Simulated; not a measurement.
**Run report: Cr, single-point calculation (part 1 of 2)**

Cr (P6₃/mmc, 4 atoms in the cell), computed with DFT, LDA, PAW with the program's default frozen-core files, scalar-relativistic, spin-polarised.

The structure derives from an entry of the Crystallography Open Database. It belongs to a series of runs on one base structure; here: moments start ++--, PAW files. Figures and captions count atoms from 1; the log counts them from 0 in places.

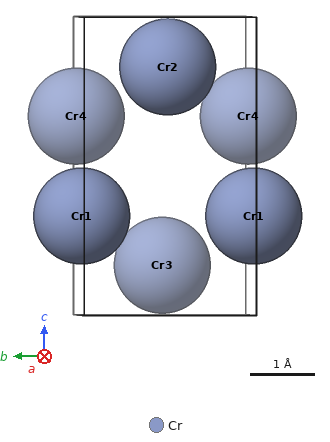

**Figure 1.** The structure (spheres-only view of the cell of the calculation, seen at an oblique angle; atoms are numbered from 1 in the order of the input).

Input:
```yaml
crystal:
  lattice:
    - [0.0, 0.0, 4.41]
    - [2.714, 0.0, 0.0]
    - [0.0, 4.7007858918, 0.0]
  atoms:
    - { symbol: Cr, position: [0.25, 1.0, 0.3333333334], spin: 3.0 }
    - { symbol: Cr, position: [0.25, 0.5, 0.8333333334], spin: 3.0 }
    - { symbol: Cr, position: [0.75, 0.5, 0.1666666666], spin: -3.0 }
    - { symbol: Cr, position: [0.75, 0.0, 0.6666666666], spin: -3.0 }
magnetization:
  spin_polarized: true
kpoints:
  mp_grid: { grid: [6, 10, 6] }
scf:
  occupations: { method: fermi_dirac, width: 0.03 }
  lower_state_search: "off"
hamiltonian:
  xc: lda
  pseudopotentials: { kind: paw }
output:
  forces: true
  stress: true
  eigenvalues: true
  populations: true
  write_density: true
  write_potential: true
  elf: true
  volumetric_format: npy
```

Run on 2 threads of Arm Neoverse V1, 24 GiB of memory available, shared host.

Launched with:
```bash
dft run input.yaml --threads 2 --pin off --max-ram 6144MiB --backend cpu --events-out ev --progress --plain --runs-dir out
```

What the program printed:
```
Engine: dft, aarch64-unknown-linux-gnu
Pseudopotentials: kind: paw
Pseudopotential: Cr, paw, valence charge 14, recommended cutoff 420 eV (normal), Cr.paw
Functional definition: SPW92
  exchange = slater_x
  correlation = pw_c
Crystal: 4 atoms, lattice volume = 56.262 Å³
Basis set: ecut = 420 eV, 1097 PW (Γ)
Bands: 41, of which v1, the nominal top of the filled ones, is band 28 counted from 1 (27 counted from 0)
Symmetry: 8 space group operations
Space group: P-6m2 (ITA 187), of the structure as read, at distance tolerance 3.8e-5 Å
Magnetic group: BNS 194.267 (UNI 1497), of the structure as read, at distance tolerance 3.8e-5 Å
k-points: 96 of 360 (time reversal used)
Non-local potential: Cr, projectors of the file, l = 0: 3, l = 1: 2, l = 2: 3, l = 3: 1
PAW form: soft (Blöchl's): semilocal exchange-correlation on the pseudo side does not see the compensation charge
PAW frozen core: Cr, regenerated for the run's functional, and the local potential with it (the file was generated under x = pbe(κ = 0.804, μ = 0.2195149727645171), c = pbe(β = 0.06672455060314922))
PAW one-centre angular grid: Cr, 590 points (default); XC on 64 Gauss nodes
Initial density: superposition of atomic densities (chi_scale 0.1, normalization cell)
Starting moments: Σ|m| = 12 μB on 4 of 4 sites
Starting magnetic order: antiferromagnet; an inversion exchanges its spin sublattices: spin-degenerate at every k-point
Initial wavefunctions: pseudopotential atomic-orbital guess
Functional: x = slater, c = lda
SCF iter   1: F=—  HF=-13294.209035 eV  |F-HF|=—  |Δ(HF+E_count)|=         —  Δρ=1.46e-1 (↑1.46e-1 ↓1.46e-1)  dr2=2.46e1  dr2_m=4.58e0  M=0.000 μB ∫|m|=6.531 μB  β_m=0.30  ethr=3.10e-3  ⟨swp⟩=3.6  Hψ=23252  notcnv=0  defer=179
preconditioner: auto → Kerker (q_TF=auto, 2.726 Å⁻¹)  [metal: Δε(μ)=0.001 eV  Ē_g=5.355 eV  σ=0.030 eV  W_gap=0.01  n_scr=20 (ndim 8)  ℏωp=24.3 eV  f_vac=0.000  D(μ)=5.94/eV (n_scr^D=74)]
spin=Collinear: Kerker preconditioning applied to the charge; magnetization (m = ρ↑ − ρ↓) channel mixes plain (no charge-response kernel on spin).
SCF iter   2: F=—  HF=-13289.359040 eV  |F-HF|=—  |Δ(HF+E_count)|=    4.85e0  Δρ=7.07e-2 (↑7.07e-2 ↓7.07e-2)  dr2=4.86e0  dr2_m=1.45e0  M=-0.000 μB ∫|m|=8.213 μB  β_m=0.30  ethr=3.10e-3  ⟨swp⟩=2.1  Hψ=16092  notcnv=0  defer=434
Mixer restart at iter 2: flushing history
spin-set hold released at iteration 2 (the charge has settled, or the pull on large starting moments outlasts its swing): the magnetisation degrees of freedom join the quasi-Newton model from the next iteration; the mixer history was flushed
SCF iter   3: F=—  HF=-13288.627391 eV  |F-HF|=—  |Δ(HF+E_count)|=   7.32e-1  Δρ=4.12e-2 (↑4.12e-2 ↓4.12e-2)  dr2=1.42e0  dr2_m=5.48e-1  M=-0.000 μB ∫|m|=8.300 μB  β_m=0.49  ethr=3.10e-3  ⟨swp⟩=2.2  Hψ=11984  notcnv=0  defer=452
SCF iter   4: F=—  HF=-13288.311470 eV  |F-HF|=—  |Δ(HF+E_count)|=   3.16e-1  Δρ=1.95e-2 (↑1.94e-2 ↓1.95e-2)  dr2=1.22e-1  dr2_m=1.62e-1  M=0.001 μB ∫|m|=7.809 μB  β_m=0.64  ethr=2.54e-3  ⟨swp⟩=2.1  Hψ=11469  notcnv=0  defer=446
SCF iter   5: F=—  HF=-13288.380138 eV  |F-HF|=—  |Δ(HF+E_count)|=   6.87e-2  Δρ=1.24e-2 (↑1.24e-2 ↓1.12e-2)  dr2=7.35e-3  dr2_m=6.92e-2  M=-0.005 μB ∫|m|=7.041 μB  β_m=0.82  ethr=2.17e-4  ⟨swp⟩=2.3  Hψ=13185  notcnv=0  defer=473
SCF iter   6: F=—  HF=-13288.473083 eV  |F-HF|=—  |Δ(HF+E_count)|=   9.29e-2  Δρ=2.97e-2 (↑3.54e-3 ↓2.97e-2)  dr2=8.45e-1  dr2_m=9.80e-2  M=0.039 μB ∫|m|=5.861 μB  β_m=0.82  ethr=1.31e-5  ⟨swp⟩=2.4  Hψ=14419  notcnv=0  defer=474
SCF iter   7: F=—  HF=-13288.595105 eV  |F-HF|=—  |Δ(HF+E_count)|=   1.22e-1  Δρ=4.38e-2 (↑4.38e-2 ↓1.71e-2)  dr2=3.17e0  dr2_m=9.60e-2  M=-0.047 μB ∫|m|=4.783 μB  β_m=0.22  ethr=1.31e-5  ⟨swp⟩=2.8  Hψ=17090  notcnv=0  defer=476  recentre
SCF iter   8: F=—  HF=-13288.473682 eV  |F-HF|=—  |Δ(HF+E_count)|=   1.21e-1  Δρ=1.57e-2 (↑5.73e-3 ↓1.57e-2)  dr2=9.59e-2  dr2_m=5.73e-2  M=0.002 μB ∫|m|=5.387 μB  β_m=0.08  ethr=1.31e-5  ⟨swp⟩=2.7  Hψ=16387  notcnv=0  defer=452
SCF iter   9: F=—  HF=-13288.519357 eV  |F-HF|=—  |Δ(HF+E_count)|=   4.57e-2  Δρ=9.44e-3 (↑7.69e-3 ↓9.44e-3)  dr2=1.06e-2  dr2_m=3.50e-2  M=-0.007 μB ∫|m|=4.413 μB  β_m=0.36  ethr=1.31e-5  ⟨swp⟩=2.6  Hψ=15335  notcnv=0  defer=448
SCF iter  10: F=—  HF=-13288.629353 eV  |F-HF|=—  |Δ(HF+E_count)|=   1.10e-1  Δρ=6.40e-3 (↑5.47e-3 ↓6.40e-3)  dr2=3.55e-2  dr2_m=9.14e-3  M=0.007 μB ∫|m|=1.524 μB  β_m=0.43  ethr=1.31e-5  ⟨swp⟩=3.1  Hψ=18145  notcnv=0  defer=447
SCF iter  11: F=—  HF=-13288.644028 eV  |F-HF|=—  |Δ(HF+E_count)|=   1.47e-2  Δρ=6.65e-3 (↑6.07e-3 ↓6.65e-3)  dr2=5.68e-2  dr2_m=3.36e-3  M=0.029 μB ∫|m|=0.785 μB  β_m=0.72  ethr=1.31e-5  ⟨swp⟩=2.6  Hψ=16673  notcnv=0  defer=457
SCF iter  12: F=—  HF=-13288.650821 eV  |F-HF|=—  |Δ(HF+E_count)|=   6.79e-3  Δρ=5.60e-3 (↑5.60e-3 ↓5.45e-3)  dr2=4.68e-2  dr2_m=1.99e-4  M=0.034 μB ∫|m|=0.181 μB  β_m=0.66  ethr=1.31e-5  ⟨swp⟩=3.0  Hψ=16713  notcnv=0  defer=457
SCF iter  13: F=—  HF=-13288.640105 eV  |F-HF|=—  |Δ(HF+E_count)|=   1.07e-2  Δρ=2.42e-3 (↑2.39e-3 ↓2.42e-3)  dr2=8.35e-3  dr2_m=1.49e-4  M=0.031 μB ∫|m|=0.165 μB  β_m=0.83  ethr=1.31e-5  ⟨swp⟩=2.8  Hψ=15232  notcnv=0  defer=448
SCF iter  14: F=—  HF=-13288.638173 eV  |F-HF|=—  |Δ(HF+E_count)|=   1.93e-3  Δρ=5.54e-4 (↑5.22e-4 ↓5.54e-4)  dr2=3.88e-4  dr2_m=3.06e-6  M=0.032 μB ∫|m|=0.032 μB  β_m=0.87  ethr=1.31e-5  ⟨swp⟩=2.0  Hψ=11681  notcnv=0  defer=448
SCF iter  15: F=—  HF=-13288.638077 eV  |F-HF|=—  |Δ(HF+E_count)|=   9.57e-5  Δρ=2.39e-4 (↑2.33e-4 ↓2.39e-4)  dr2=8.08e-5  dr2_m=1.81e-6  M=0.032 μB ∫|m|=0.032 μB  β_m=0.89  ethr=6.93e-7  ⟨swp⟩=2.0  Hψ=9063  notcnv=0  defer=448
SCF iter  16: F=—  HF=-13288.638080 eV  |F-HF|=—  |Δ(HF+E_count)|=   2.66e-6  Δρ=5.47e-5 (↑4.19e-5 ↓5.47e-5)  dr2=3.99e-6  dr2_m=2.44e-7  M=0.034 μB ∫|m|=0.034 μB  β_m=0.95  ethr=1.44e-7  ⟨swp⟩=2.0  Hψ=9620  notcnv=0  defer=448
SCF iter  17: F=—  HF=-13288.638080 eV  |F-HF|=—  |Δ(HF+E_count)|=   6.22e-8  Δρ=5.36e-5 (↑5.21e-5 ↓5.36e-5)  dr2=7.57e-6  dr2_m=2.57e-7  M=0.035 μB ∫|m|=0.035 μB  β_m=0.95  ethr=7.13e-9  ⟨swp⟩=2.0  Hψ=9518  notcnv=0  defer=448
SCF iter  18: F=—  HF=-13288.638079 eV  |F-HF|=—  |Δ(HF+E_count)|=   1.73e-7  Δρ=2.93e-5 (↑2.93e-5 ↓1.76e-5)  dr2=1.10e-7  dr2_m=2.62e-7  M=0.036 μB ∫|m|=0.036 μB  β_m=0.97  ethr=7.13e-9  ⟨swp⟩=1.2  Hψ=7519  notcnv=0  defer=448
SCF iter  19: F=—  HF=-13288.638080 eV  |F-HF|=—  |Δ(HF+E_count)|=   2.38e-7  Δρ=2.76e-5 (↑2.76e-5 ↓2.15e-5)  dr2=4.16e-8  dr2_m=3.03e-7  M=0.038 μB ∫|m|=0.038 μB  β_m=0.99  ethr=1.79e-10  ⟨swp⟩=11.6  Hψ=39345  notcnv=0
SCF iter  20: F=—  HF=-13288.638079 eV  |F-HF|=—  |Δ(HF+E_count)|=   1.11e-7  Δρ=2.51e-5 (↑2.51e-5 ↓2.23e-5)  dr2=8.87e-9  dr2_m=2.89e-7  M=0.037 μB ∫|m|=0.037 μB  β_m=0.99  ethr=7.43e-11  ⟨swp⟩=5.7  Hψ=30842  notcnv=0
SCF iter  21: F=—  HF=-13288.638079 eV  |F-HF|=—  |Δ(HF+E_count)|=   3.50e-8  Δρ=2.46e-5 (↑2.46e-5 ↓2.24e-5)  dr2=9.56e-9  dr2_m=2.83e-7  M=0.037 μB ∫|m|=0.037 μB  β_m=1.00  ethr=1.58e-11  ⟨swp⟩=5.2  Hψ=27591  notcnv=0
SCF iter  22: F=—  HF=-13288.638079 eV  |F-HF|=—  |Δ(HF+E_count)|=   4.15e-8  Δρ=2.37e-5 (↑2.37e-5 ↓2.29e-5)  dr2=1.27e-9  dr2_m=2.79e-7  M=0.036 μB ∫|m|=0.036 μB  β_m=1.00  ethr=1.58e-11  ⟨swp⟩=5.4  Hψ=27852  notcnv=0
SCF iter  23: F=—  HF=-13288.638079 eV  |F-HF|=—  |Δ(HF+E_count)|=   5.35e-8  Δρ=2.40e-5 (↑2.40e-5 ↓2.31e-5)  dr2=1.25e-9  dr2_m=2.86e-7  M=0.037 μB ∫|m|=0.037 μB  β_m=0.65  ethr=2.27e-12  ⟨swp⟩=5.2  Hψ=27596  notcnv=0
SCF iter  24: F=—  HF=-13288.638079 eV  |F-HF|=—  |Δ(HF+E_count)|=   3.40e-7  Δρ=2.18e-5 (↑2.18e-5 ↓2.12e-5)  dr2=1.41e-9  dr2_m=2.38e-7  M=0.034 μB ∫|m|=0.034 μB  β_m=0.19  ethr=2.23e-12  ⟨swp⟩=6.1  Hψ=31802  notcnv=0
SCF iter  25: F=—  HF=-13288.638079 eV  |F-HF|=—  |Δ(HF+E_count)|=   1.76e-7  Δρ=2.06e-5 (↑2.06e-5 ↓2.00e-5)  dr2=5.27e-10  dr2_m=2.13e-7  M=0.032 μB ∫|m|=0.032 μB  β_m=1.00  ethr=2.23e-12  ⟨swp⟩=6.2  Hψ=31360  notcnv=0
SCF iter  26: F=—  HF=-13288.638079 eV  |F-HF|=—  |Δ(HF+E_count)|=   3.45e-7  Δρ=1.88e-5 (↑1.88e-5 ↓1.72e-5)  dr2=2.40e-9  dr2_m=1.67e-7  M=0.028 μB ∫|m|=0.028 μB  β_m=0.46  ethr=1.00e-12  ⟨swp⟩=6.5  Hψ=33924  notcnv=0
SCF iter  27: F=—  HF=-13288.638078 eV  |F-HF|=—  |Δ(HF+E_count)|=   4.06e-7  Δρ=1.50e-5 (↑1.50e-5 ↓1.41e-5)  dr2=1.49e-9  dr2_m=1.09e-7  M=0.023 μB ∫|m|=0.023 μB  β_m=0.47  ethr=1.00e-12  ⟨swp⟩=7.0  Hψ=34757  notcnv=0
iter 28 did not close the SCF: its close was put off for a magnetic moment that had not settled (scf_convergence_deferred on its scf_iter line)
SCF iter  28: F=-13288.638078 eV  HF=-13288.638078 eV  |F-HF|=1.21e-8  |Δ(HF+E_count)|=   3.99e-7  Δρ=1.03e-5 (↑1.03e-5 ↓1.00e-5)  dr2=8.89e-10  dr2_m=5.28e-8  M=0.016 μB ∫|m|=0.016 μB  β_m=0.78  ethr=1.00e-12  ⟨swp⟩=7.6  Hψ=39409  notcnv=0
iter 29 did not close the SCF: its close was put off for a magnetic moment that had not settled (scf_convergence_deferred on its scf_iter line)
SCF iter  29: F=-13288.638077 eV  HF=-13288.638077 eV  |F-HF|=1.04e-10  |Δ(HF+E_count)|=   3.37e-7  Δρ=3.90e-6 (↑3.90e-6 ↓3.52e-6)  dr2=1.82e-9  dr2_m=6.83e-9  M=0.006 μB ∫|m|=0.006 μB  β_m=1.00  ethr=1.00e-12  ⟨swp⟩=3.6  Hψ=39507  notcnv=0
iter 30 did not close the SCF: its close was put off for a magnetic moment that had not settled (scf_convergence_deferred on its scf_iter line)
SCF iter  30: F=-13288.638077 eV  HF=-13288.638077 eV  |F-HF|=5.28e-10  |Δ(HF+E_count)|=   4.98e-8  Δρ=7.65e-7 (↑5.86e-7 ↓7.65e-7)  dr2=5.48e-10  dr2_m=1.42e-10  M=0.001 μB ∫|m|=0.001 μB  β_m=1.00  ethr=1.00e-12  ⟨swp⟩=3.9  Hψ=36427  notcnv=0
SCF iter  31: F=-13288.638077 eV  HF=-13288.638077 eV  |F-HF|=1.27e-11  |Δ(HF+E_count)|=   1.07e-9  Δρ=1.38e-7 (↑5.38e-8 ↓1.38e-7)  dr2=1.37e-11  dr2_m=2.04e-12  M=-0.000 μB ∫|m|=0.000 μB  ethr=1.00e-12  ⟨swp⟩=3.6  Hψ=32529  notcnv=0
WARN: the starting moments were not kept: the SCF closed with an absolute magnetisation of 6.7e-5 μB, where they sum to 12 μB in size (4 sites). That is at most 0.1 of that sum. Measured as dr2_m measures the in/out step, that magnetisation stands 9.5e-10 eV from none, at or under the dr2_threshold of 1.0e-7 eV: it is no larger than a step whose dr2_m would equal this threshold. The system may hold no moment; this SCF shows only that its start led to no more than that. To try another start: raise the starting moments (crystal.atoms[].spin, magnetization.per_species, magnetization.initial_magnetization, or on a non-collinear deck that types none of these the spinor_matrix: blocks that start its atoms; where the total moment is fixed, keep their sum and leave initial_magnetization as it is; typed ones take the place of any that the run laid by itself, positive ones on a crystal's lanthanoids without a Hubbard term where scf.initial_density.shell_occupations: [] is typed) or, if the notice of its spin-set hold's release reads "site moments contracting" or "site moments show no strong build", lengthen the hold (scf.mixing.spin_hold: { on: { confirm: 4 } }). Each may lead to a state that holds a moment. A second SCF, from the converged charge density, with the starting moments and any scf.initial_density.shell_occupations laid on it anew, would have followed, and was not run: the deck does not ask for one (magnetization.retry_lost_moments is false, the default). To let it run, set magnetization.retry_lost_moments: true and run the deck again, where that key's refused combinations let it; where memory then withholds it, that run's warning says so.
The SCF converged. Along the directions that its mixing steps explored, a Ritz value of the dielectric operator 1 − χ₀K read negative at each of the last 4 readings (its real part and the size of its imaginary part sum to between -0.032 and -0.032).
SCF 1 converged in 31 iterations: F = -13288.638077 eV  dr2 = 1.37e-11
  greatest PAW one-centre occupation: 1.000 electrons in one spin orbital (limit 2), on the Cr atom at site 1 (counted from 0), in its partial waves of l = 0
```

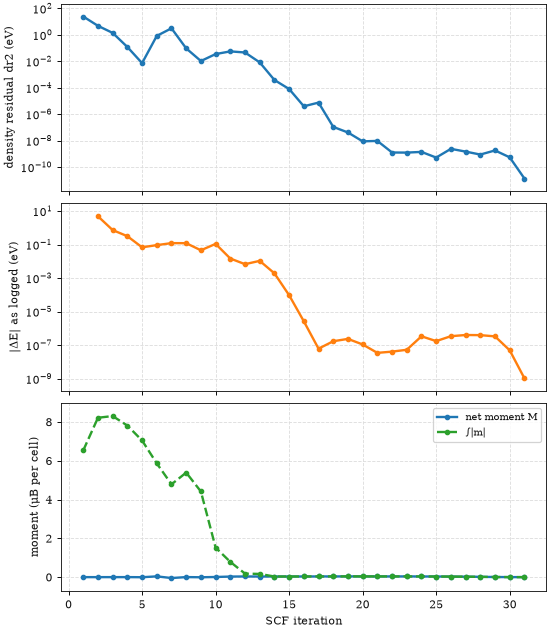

**Figure 2.** Convergence of the self-consistent field: density residual dr2, size of the energy change and magnetic moment against the SCF iteration. The residual falls unevenly and jumps up by a factor of two or more 5 times on the way down. The net moment stays at 0.0 μB per cell, and ∫|m| falls to zero.

Time and hardware: the run behind this (4 atoms in its input) took 1.7 min (wall time) on 2 threads of Arm Neoverse V1. The machine was shared with other jobs. The program was a development build.
